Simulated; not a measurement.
# Where the states of a SnP(110) film live

A slab of SnP (space group I4mm) with (110) faces, 6 atomic planes thick (a = 4.028 Å and b = 4.028 Å in the plane at 84.5°). Left: states weighed by their share in the top layers of the slab and the vacuum above. Right: by their share in a slice in the middle. Taken from a PBEsol calculation by the program (a plane-wave cutoff of 420 eV and 10 × 10 × 1 k-points). Zero is the Fermi level.

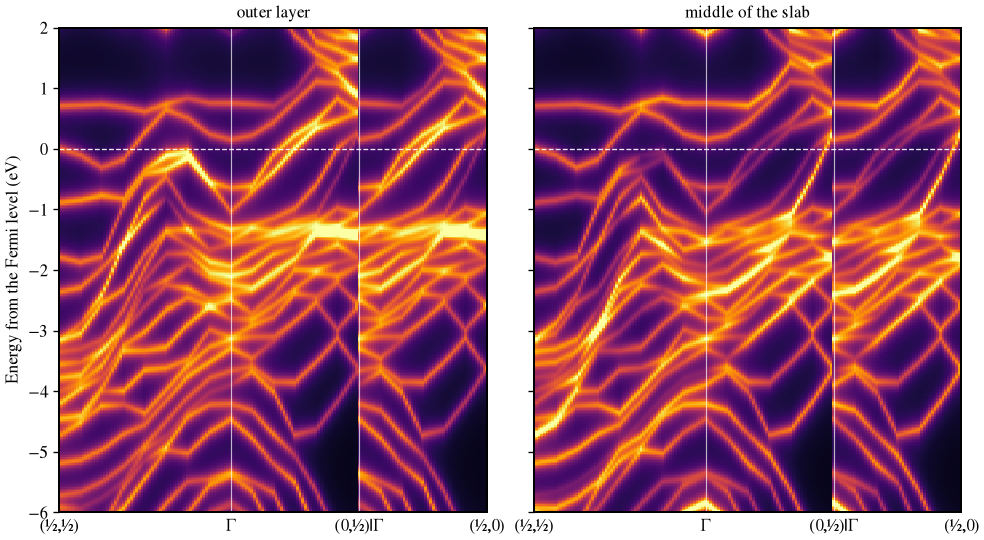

Some levels have almost nothing in the middle of the slab. At the labelled points these stand out:

| point | energy (eV) | weight in the two outer regions (%) | weight in the middle region (%) |
| --- | --- | --- | --- |
| (0,½) | −1.42 | 85 | 3 |
| Γ | −1.33 | 60 | 4 |

A surface state looks like this in a slab calculation. For comparison, half of all levels shown have more than 34 % of their weight in the outer regions and more than 15 % in the middle one. In a film of 6 planes other surface states can reach the middle too and so miss this list.

Bulk bands come out as bundles of lines, one for each standing wave across the film, where a thick crystal would show a filled area. For this picture levels are drawn 140 meV wide (full width at half height), and joined by number between the computed points, so a crossing can look like a narrow gap; bright means much weight. Labels in brackets are fractions of the surface cell's reciprocal vectors. Each panel has its own colour scale. Whether SnP takes this crystal structure at room conditions isn't tested here. Spin–orbit coupling is left out; with Sn it would split and shift some states.

Run time: 42 s on 8 threads of Arm Neoverse V1, shared host (SCF, states at listed k-points and DOS, PBEsol, SnP, 12 atoms, k-mesh 10×10×1, cutoff 420 eV).
